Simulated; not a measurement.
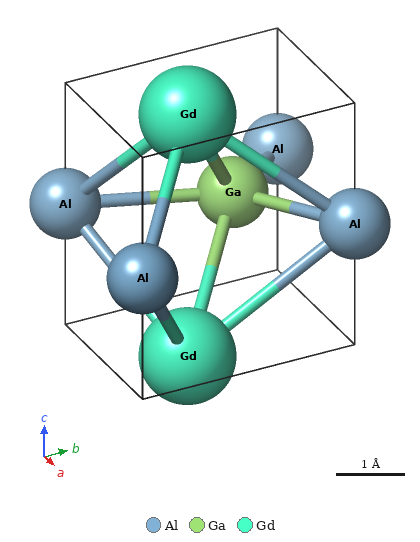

Figure 1. The structure (ball-and-stick view of the cell of the calculation, seen slightly off an axis). An atom can appear more than once, as a periodic image. Near neighbours in the periodic cell (some may lie outside the picture): Al has 3 Ga at 2.58 Å and 6 Gd at 3.18 Å; Ga has 3 Al at 2.58 Å and 6 Gd at 3.18 Å; Gd has 6 Al at 3.18 Å and 6 Ga at 3.18 Å.

## Run report: GdAlGa, single-point calculation

- system: GdAlGa (P-6m2, 3 atoms in the cell)
- method: DFT PBE, scalar-relativistic, plane waves, PAW, spin-polarised

The structure derives from a Materials Project entry. Figures and captions count atoms from 1; the log counts them from 0 in places.

### Input
```yaml
crystal:
  lattice:
    - [4.46470978, 0.0, 0.0]
    - [-2.23235489, 3.86655209, 0.0]
    - [0.0, 0.0, 3.72682443]
  atoms:
    - { symbol: Al, position: [0.0, 0.0, 0.5] }
    - { symbol: Ga, position: [0.3333333333, 0.6666666667, 0.5] }
    - { symbol: Gd, position: [0.6666666667, 0.3333333333, 0.0], spin: 7.0 }
basis:
  ecutwfc: 420
kpoints:
  mp_grid: { grid: [6, 6, 6] }
hamiltonian:
  xc: pbe
scf:
  occupations: { method: gaussian, width: 0.1 }
  lower_state_search: "off"
output:
  forces: true
  stress: true
  eigenvalues: true
  populations: true
  hubbard: { sites: [{ species: Gd, l: f }] }
magnetization:
  spin_polarized: true
```

Hardware: 8 threads of AMD EPYC (Zen 5), 32 GiB of memory available, shared host.

Run as:
```bash
dft run input.yaml --threads 8 --pin off --max-ram 14336MiB --backend cpu --events-out ev --progress --plain --runs-dir out
```

### What the program printed
```
Gd: projections on atomic orbitals take those of the free atom [Kr 4d10] 4f7 5s2 5p6 5d1 6s2, of charge +0.00 (hamiltonian.pseudopotentials.projection_atoms); the dataset's partial waves leave at most 2.5e-4 of an orbital's norm unspanned inside its sphere
Engine: dft, x86_64-unknown-linux-gnu
Pseudopotentials: kind: paw
Pseudopotential: Al, paw, valence charge 3, recommended cutoff 420 eV (normal), Al.paw
Pseudopotential: Ga, paw, valence charge 13, recommended cutoff 420 eV (normal), Ga.paw
Pseudopotential: Gd, paw, valence charge 18, recommended cutoff 420 eV (normal), Gd.paw
Functional definition: PBE
  parameter kappa = 0.804
  parameter beta = 0.06672455060314922
  exchange = pbe_x(kappa = kappa, mu = beta*pi^2/3)
  correlation = pbe_c(beta = beta)
Crystal: 3 atoms, lattice volume = 64.336 Å³
Basis set: ecut = 420 eV, 1267 PW (Γ), exchange–correlation on 60×60×50 points (8 copies of the dense FFT grid, shifted against one another)
Bands: 25, of which v1, the nominal top of the filled ones, is band 17 counted from 1 (16 counted from 0)
Symmetry: 12 space group operations
Space group: P-6m2 (ITA 187), of the structure as read, at distance tolerance 4.0e-5 Å
Magnetic group: BNS 187.209 (UNI 1439), of the structure as read, at distance tolerance 4.0e-5 Å
k-points: 28 of 216 (time reversal used)
Non-local potential: Al, projectors of the file, l = 0: 2, l = 1: 2, l = 2: 1
Non-local potential: Ga, projectors of the file, l = 0: 2, l = 1: 2, l = 2: 3, l = 3: 1
Non-local potential: Gd, projectors of the file, l = 0: 3, l = 1: 2, l = 2: 2, l = 3: 3
PAW form: soft (Blöchl's): semilocal exchange-correlation on the pseudo side does not see the compensation charge
PAW one-centre angular grid: Al, 110 points (default); XC on 64 Gauss nodes
PAW one-centre angular grid: Ga, 590 points (default); XC on 64 Gauss nodes
PAW one-centre angular grid: Gd, 590 points (default); XC on 64 Gauss nodes
Initial density: superposition of atomic densities (chi_scale 0.1, normalization cell)
Starting moments: Σ|m| = 7 μB on 1 of 3 sites
Initial wavefunctions: pseudopotential atomic-orbital guess
Functional: x = pbe(κ = 0.804, μ = 0.2195149727645171), c = pbe(β = 0.06672455060314922)
SCF iter   1: F=—  HF=-13652.160657 eV  |F-HF|=—  |Δ(HF+E_count)|=         —  Δρ=2.13e-1 (↑1.62e-1 ↓2.13e-1)  dr2=2.15e0  dr2_m=2.07e1  M=7.535 μB ∫|m|=7.623 μB  β_m=1.00  ethr=3.10e-3  ⟨swp⟩=5.9  Hψ=6287  notcnv=0
preconditioner: auto → Kerker (q_TF=auto, 2.453 Å⁻¹)  [metal: Δε(μ)=0.077 eV  Ē_g=11.759 eV  σ=0.100 eV  W_gap=0.41  n_scr=20 (ndim 8)  ℏωp=26.2 eV  f_vac=0.000  D(μ)=1.05/eV (n_scr^D=8)]
spin=Collinear: Kerker preconditioning applied to the charge; magnetization (m = ρ↑ − ρ↓) channel mixes plain (no charge-response kernel on spin).
SCF iter   2: F=—  HF=-13648.217248 eV  |F-HF|=—  |Δ(HF+E_count)|=    3.94e0  Δρ=1.40e-2 (↑1.32e-2 ↓1.40e-2)  dr2=2.01e-1  dr2_m=5.75e-2  M=7.114 μB ∫|m|=7.230 μB  β_m=0.30  ethr=3.10e-3  ⟨swp⟩=2.5  Hψ=3391  notcnv=0  defer=77
SCF iter   3: F=—  HF=-13651.547694 eV  |F-HF|=—  |Δ(HF+E_count)|=    3.33e0  Δρ=2.39e-2 (↑8.15e-3 ↓2.39e-2)  dr2=5.08e-1  dr2_m=8.09e-2  M=7.317 μB ∫|m|=7.413 μB  β_m=1.00  ethr=5.92e-4  ⟨swp⟩=2.6  Hψ=3013  notcnv=0  defer=83
SCF iter   4: F=—  HF=-13652.749824 eV  |F-HF|=—  |Δ(HF+E_count)|=    1.20e0  Δρ=5.54e-3 (↑3.39e-3 ↓5.54e-3)  dr2=1.68e-2  dr2_m=6.48e-3  M=7.145 μB ∫|m|=7.250 μB  β_m=0.30  ethr=5.92e-4  ⟨swp⟩=2.5  Hψ=2716  notcnv=0  defer=82
SCF iter   5: F=—  HF=-13653.635425 eV  |F-HF|=—  |Δ(HF+E_count)|=   8.86e-1  Δρ=2.37e-3 (↑2.04e-3 ↓2.37e-3)  dr2=3.92e-3  dr2_m=1.59e-3  M=7.177 μB ∫|m|=7.276 μB  β_m=1.00  ethr=4.95e-5  ⟨swp⟩=2.5  Hψ=2879  notcnv=0  defer=77
SCF iter   6: F=—  HF=-13654.055374 eV  |F-HF|=—  |Δ(HF+E_count)|=   4.20e-1  Δρ=2.01e-3 (↑1.26e-3 ↓2.01e-3)  dr2=3.51e-3  dr2_m=2.80e-4  M=7.136 μB ∫|m|=7.236 μB  β_m=0.30  ethr=1.15e-5  ⟨swp⟩=2.0  Hψ=2525  notcnv=0  defer=77
SCF iter   7: F=—  HF=-13654.250436 eV  |F-HF|=—  |Δ(HF+E_count)|=   1.95e-1  Δρ=6.88e-4 (↑6.88e-4 ↓6.54e-4)  dr2=2.65e-4  dr2_m=1.79e-4  M=7.154 μB ∫|m|=7.249 μB  β_m=1.00  ethr=1.03e-5  ⟨swp⟩=2.0  Hψ=2586  notcnv=0  defer=77
SCF iter   8: F=—  HF=-13654.348304 eV  |F-HF|=—  |Δ(HF+E_count)|=   9.79e-2  Δρ=1.05e-3 (↑3.57e-4 ↓1.05e-3)  dr2=1.14e-3  dr2_m=1.00e-4  M=7.164 μB ∫|m|=7.254 μB  β_m=1.00  ethr=7.79e-7  ⟨swp⟩=2.1  Hψ=2510  notcnv=0  defer=77
SCF iter   9: F=—  HF=-13654.397312 eV  |F-HF|=—  |Δ(HF+E_count)|=   4.90e-2  Δρ=1.01e-3 (↑5.92e-4 ↓1.01e-3)  dr2=1.28e-3  dr2_m=3.81e-5  M=7.174 μB ∫|m|=7.262 μB  β_m=1.00  ethr=7.79e-7  ⟨swp⟩=2.0  Hψ=2280  notcnv=0  defer=77
SCF iter  10: F=—  HF=-13654.422477 eV  |F-HF|=—  |Δ(HF+E_count)|=   2.52e-2  Δρ=6.44e-4 (↑4.74e-4 ↓6.44e-4)  dr2=8.92e-4  dr2_m=7.17e-6  M=7.180 μB ∫|m|=7.266 μB  β_m=1.00  ethr=7.79e-7  ⟨swp⟩=2.0  Hψ=2235  notcnv=0  defer=77
SCF iter  11: F=—  HF=-13654.435442 eV  |F-HF|=—  |Δ(HF+E_count)|=   1.30e-2  Δρ=2.67e-4 (↑2.67e-4 ↓1.78e-4)  dr2=1.27e-4  dr2_m=3.28e-6  M=7.181 μB ∫|m|=7.267 μB  β_m=0.30  ethr=7.79e-7  ⟨swp⟩=2.0  Hψ=2319  notcnv=0  defer=77
Mixer restart at iter 11: flushing history
spin-set hold released at iteration 11 (site moments contracting): the magnetisation degrees of freedom join the quasi-Newton model from the next iteration; the mixer history was flushed
SCF iter  12: F=—  HF=-13654.442243 eV  |F-HF|=—  |Δ(HF+E_count)|=   6.80e-3  Δρ=1.74e-4 (↑1.74e-4 ↓1.26e-4)  dr2=5.02e-5  dr2_m=4.00e-6  M=7.182 μB ∫|m|=7.267 μB  β_m=0.65  ethr=3.72e-7  ⟨swp⟩=2.0  Hψ=2173  notcnv=0  defer=77
SCF iter  13: F=—  HF=-13654.449208 eV  |F-HF|=—  |Δ(HF+E_count)|=   6.97e-3  Δρ=4.93e-4 (↑2.52e-4 ↓4.93e-4)  dr2=3.36e-4  dr2_m=1.45e-5  M=7.190 μB ∫|m|=7.274 μB  β_m=0.52  ethr=1.48e-7  ⟨swp⟩=2.0  Hψ=2560  notcnv=0  defer=77
SCF iter  14: F=—  HF=-13654.449123 eV  |F-HF|=—  |Δ(HF+E_count)|=   8.55e-5  Δρ=6.69e-5 (↑4.05e-5 ↓6.69e-5)  dr2=4.79e-6  dr2_m=1.05e-6  M=7.186 μB ∫|m|=7.270 μB  β_m=0.69  ethr=1.48e-7  ⟨swp⟩=2.0  Hψ=2274  notcnv=0  defer=77
SCF iter  15: F=—  HF=-13654.449114 eV  |F-HF|=—  |Δ(HF+E_count)|=   8.39e-6  Δρ=3.45e-5 (↑3.45e-5 ↓3.43e-5)  dr2=3.06e-6  dr2_m=2.18e-7  M=7.187 μB ∫|m|=7.271 μB  β_m=0.79  ethr=1.41e-8  ⟨swp⟩=2.0  Hψ=1796  notcnv=0  defer=77
SCF iter  16: F=—  HF=-13654.449114 eV  |F-HF|=—  |Δ(HF+E_count)|=   2.57e-7  Δρ=1.48e-5 (↑8.91e-6 ↓1.48e-5)  dr2=1.31e-7  dr2_m=6.19e-8  M=7.186 μB ∫|m|=7.270 μB  β_m=0.89  ethr=9.00e-9  ⟨swp⟩=2.0  Hψ=2054  notcnv=0  defer=77
SCF iter  17: F=-13654.449114 eV  HF=-13654.449114 eV  |F-HF|=2.81e-8  |Δ(HF+E_count)|=   1.37e-7  Δρ=4.32e-6 (↑1.59e-6 ↓4.32e-6)  dr2=1.32e-8  dr2_m=2.32e-9  M=7.186 μB ∫|m|=7.270 μB  ethr=2.94e-10  ⟨swp⟩=8.9  Hψ=6573  notcnv=0
the search or the solves at the SCF's close seem to have found levels that the self-consistency loop had missed (the run counts 1). By its estimate they hold under 1e-12 electrons; where the run keeps them, the occupations were computed again with them
SCF 1 converged in 17 iterations: F = -13654.449114 eV  dr2 = 1.32e-8
  greatest PAW one-centre occupation: 0.999 electrons in one spin orbital (limit 2), on the Gd atom at site 2 (counted from 0), in its partial waves of l = 0
```

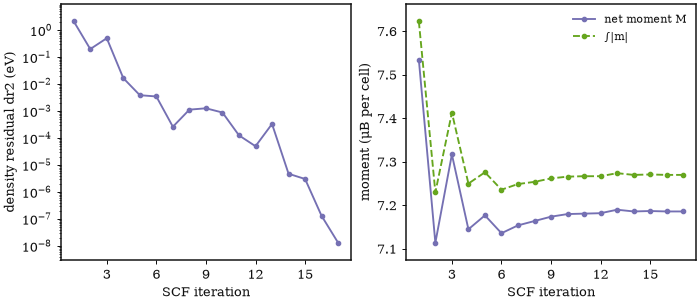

Figure 2. Convergence of the self-consistent field: density residual dr2 and magnetic moment against the SCF iteration. The residual falls unevenly and jumps up by a factor of two or more 3 times on the way down. The net moment goes from 7.5 to 7.2 μB per cell.

```
SCF converged after 17 iterations
Magnetization: 7.1863 μB (20.5932 up, 13.4068 down)
Absolute magnetization: 7.2681 μB (∫|ρ↑−ρ↓|, with the PAW one-centre terms)
Spin contamination: 0.0311 ħ² per cell (⟨S²⟩ above its minimum at these occupations)
Per-site moments (μB) at R_I (Å): [(-0.012160529196057349, 1.0633018247506645), (-0.012506454236805489, 1.0633018247506645), (7.051091200034552, 1.3120385597608093)]
Free energy (F): -13654.449114 eV
Harris-Foulkes:  -13654.449114 eV  (|F-HF|=2.81e-8)
Internal energy: -13654.437135 eV  (E = F + TS)
E sigma→0 (E₀):  -13654.443125 eV
Entropy (-TS):   -0.011979 eV (-3.993 meV/atom)
Fermi energy:    11.015966 eV
--- Per-component energies (eV) ---
  E_band       = -47.824425
  E_kinetic    = 542.083677
  E_local      = -4182.807937  (includes V_loc(G=0)·N_el)
  E_nonlocal   = 720.918590
  E_hartree    = 1863.589626
  E_xc         = -343.101876
  E_vxc        = -341.212914  (∫ρ·V_xc dr)
  E_paw        = -8902.824822  (= ΣΔE_a)
  E_vpaw       = -513.981548  (= ΣTr[D̂ρ^β])
  E_aug_tail   = -0.000110  (compensation charges beyond the density's cutoff)
  E_ewald      = -3352.294283
  E_smearing   = -0.011979  (= −TS)
  E_closure    = -0.000000  (closes the sum)
  Σ components = -13654.449114   (vs F -13654.449114, Δ=0.00e0)
--- Forces (eV/Å), atoms counted from 1 ---
  atom   1  Al    -0.00000000     0.00000000     0.00000000
  atom   2  Ga     0.00000000    -0.00000000     0.00000000
  atom   3  Gd     0.00000000     0.00000000     0.00000000
  max |Σ_I F_I| component: 9.25e-18 eV/Å
--- Stress (GPa, compression-positive) ---
       -1.390222       0.000000       0.000000
       -0.000000      -1.390222       0.000000
        0.000000       0.000000       0.687004
  P = ⅓ Tr σ = -0.6978 GPa (-6.978 kbar)
--- Band table (eV; the first three rows and the last of 56) ---
  k-point 0 ↑: bands = ["-33.9496", "-11.3662", "-11.3662", "-11.2566", "-3.5745", "-3.5745", "-3.5736", "-3.5379", "-3.5379", "1.8377", "6.4651", "6.4919", "6.4919", "6.5092", "6.5092", "6.5221", "6.5237", "9.2409", "9.2409", "10.3904", "11.3405", "12.7416", "13.8116", "13.8116", "14.0675"]
  k-point 1 ↑: bands = ["-33.9460", "-11.3576", "-11.3576", "-11.3372", "-3.5769", "-3.5769", "-3.5635", "-3.5401", "-3.5401", "2.1600", "6.4707", "6.4930", "6.4930", "6.5033", "6.5056", "6.5056", "6.5240", "9.5345", "9.5345", "9.6570", "11.6327", "12.1590", "12.1590", "12.6176", "15.4476"]
  k-point 2 ↑: bands = ["-33.9389", "-11.4937", "-11.3403", "-11.3403", "-3.5809", "-3.5809", "-3.5453", "-3.5453", "-3.5435", "2.9874", "6.4650", "6.4650", "6.4754", "6.4819", "6.5247", "6.5360", "6.5360", "7.7850", "10.3476", "10.3476", "11.0367", "11.0367", "12.4377", "13.6044", "13.6044"]
  k-point 27 ↓: bands = ["-30.8334", "-9.3234", "-9.1262", "-9.1196", "-3.5808", "-3.5645", "-3.5563", "-3.5389", "-3.5255", "4.7750", "5.8130", "9.2383", "9.6725", "9.7356", "11.6323", "11.6343", "11.6579", "11.6778", "11.7315", "11.7915", "11.7952", "13.4045", "14.4331", "15.4367", "16.0281"]
--- Löwdin populations: 3 sites ---
  site symbol       q [e]    m [muB]
     0     Al      2.9241    -0.0229
     1     Ga     13.3919    -0.0223
     2     Gd     17.6245     7.2322
  spilling = 0.001750 (of n_electrons = 34.000000)
--- Occupation matrices: 1 shell (Löwdin-built; ε = 2.00e-2, provisional) ---
  Gd2 f_4F: site group D3h (-6m2)
  Gd2 f_4F up     Tr n = 6.9926  λ = 0.998 0.998 0.999 0.999 0.999 0.999 1.000  [7× z3 0.14 E''(0.29)]
  Gd2 f_4F dn     Tr n = 0.1107  λ = 0.007 0.008 0.014 0.014 0.023 0.023 0.023  [7× z3 0.14 E''(0.29)]
  Tr n, λ and their labels are of the run-group-symmetrised matrices; stabiliser: 12 of 24 elements of G0×{1,Θ} (closed), max defect 2.7e-15 at τ = 4.2e-3
```

### File populations.tsv
```
# site	symbol	l	j	q_up	q_dn
# orbitals = lowdin
# n_electrons = 34.000000
# spilling = 0.001750
# projection_atom_Gd: [Kr 4d10] 4f7 5s2 5p6 5d1 6s2
0	Al	0_3S	-	0.394175	0.413422
0	Al	1_3P	-	1.056423	1.060055
1	Ga	0_4S	-	0.526431	0.545214
1	Ga	1_4P	-	1.168629	1.172983
1	Ga	2_3D	-	4.989770	4.988904
2	Gd	0_5S	-	0.971420	0.975136
2	Gd	0_6S	-	0.165270	0.149508
2	Gd	1_5P	-	2.986188	2.977567
2	Gd	2_5D	-	1.312850	0.983226
2	Gd	3_4F	-	6.992594	0.110732
```

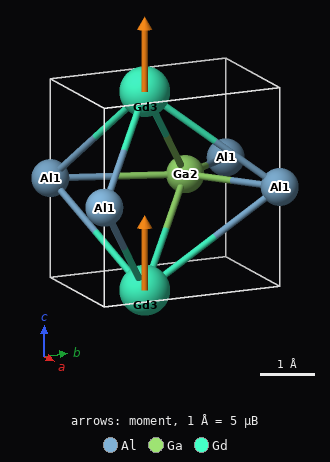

Figure 3. Magnetic moments of the sites as orange arrows (ball-and-stick view of the cell of the calculation, seen slightly off an axis; atoms are numbered from 1 in the order of the input); small moments hardly show. The run is collinear, so the axis drawn is arbitrary. Site moments: Gd3 (7.05 μB). They are counted near the atoms and needn't add up to the moment of the cell.

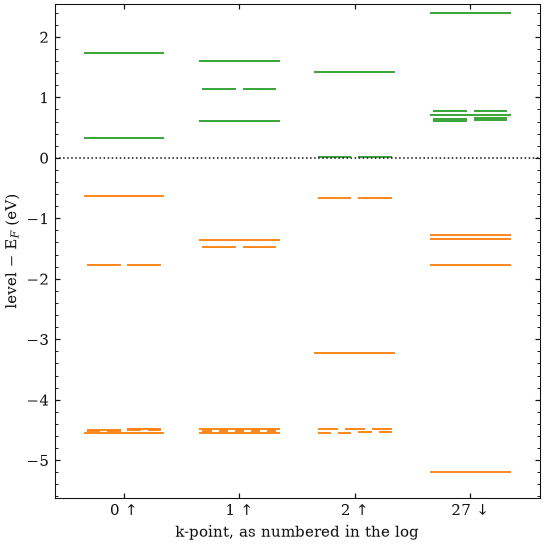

Figure 4. Kohn–Sham levels near the Fermi level (dotted) at the few k-points that the log prints; levels within 0.02 eV of each other stand side by side. The system is metallic on the full mesh.

### Summary

| quantity | value |
| --- | --- |
| outcome | converged |
| space group (tolerance 0.01 Å) | P-6m2 (187) |
| electrons treated | 34 |
| free energy | −13654.4491 eV |
| Fermi energy | 11.016 eV |
| gap on the k-point mesh | none (metallic) |
| net moment of the cell | 7.19 μB |
| integrated absolute moment | 7.27 μB |
| pressure | −0.70 GPa |
| largest force (length of the vector) | under 0.001 eV/Å |
| wall time | 1.1 s (CPU time 7 s) |
| peak memory | 0.57 GiB |

### Notes

The electronic state found may not be the lowest one.
